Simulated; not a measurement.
# CrBr2: the cost of one run

Program: an electronic-structure code. Level of theory: DFT r2SCAN, scalar-relativistic, plane waves, PAW. These are calculated values, not measurements.

## Step 1: The structure to begin with

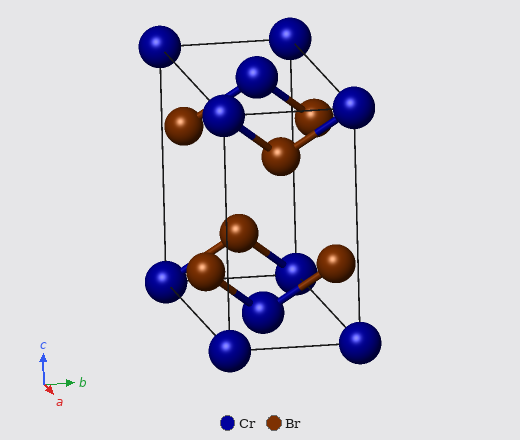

Start, viewed slightly off an axis; chromium blue, bromine brown. Atoms on the faces are drawn again on the opposite ones. The cell drawn here is the conventional one.

As a file:

```xyz
3
Lattice="3.7447 -1.8311 0.0000 3.7447 1.8311 0.0000 -0.7268 0.0000 6.4659" Properties=species:S:1:pos:R:3 pbc="T T T"
Cr    0.0000    0.0000    0.0000
Br    4.6669    0.0000    1.5080
Br    2.0956    0.0000    4.9579
```

The structure comes from the Materials Project (structure only).

(A quick probe on a coarse mesh, which set the mesh and smearing, is not shown.)

## Step 3: Relaxing cell and atoms

input.yaml reads:

```yaml
crystal:
  lattice:
    - [3.744669, -1.831055, 0.0]
    - [3.744669, 1.831055, 0.0]
    - [-0.726847, 0.0, 6.465946]
  atoms:
    - { symbol: Cr, position: [0.0, 0.0, 0.0], spin: 3.93 }
    - { symbol: Br, position: [0.645774, 0.645774, 0.233228] }
    - { symbol: Br, position: [0.354226, 0.354226, 0.766772] }
basis:
  ecutwfc: 500
kpoints:
  mp_grid: { grid: [8, 8, 4] }
hamiltonian:
  xc: r2scan
scf:
  occupations: { method: gaussian, width: 0.02 }
output:
  forces: true
  stress: true
  eigenvalues: true
  populations: true
  write_density: true
  write_potential: true
  elf: true
  volumetric_format: npy
magnetization:
  spin_polarized: true
relax:
  adjacent_minimum: "off"
  f_tol: 0.02
  max_steps: 70
  cell: { stress_tol: 0.1 }
```

Launch:

```
$ dft run input.yaml --threads 2 --pin off --max-ram 5120MiB --backend cpu --events-out ev --progress --plain --runs-dir out
```

What time and memory should one allow on 2 threads of Arm Neoverse V2, shared host?

About 2 min, with a peak of 0.8 GiB.
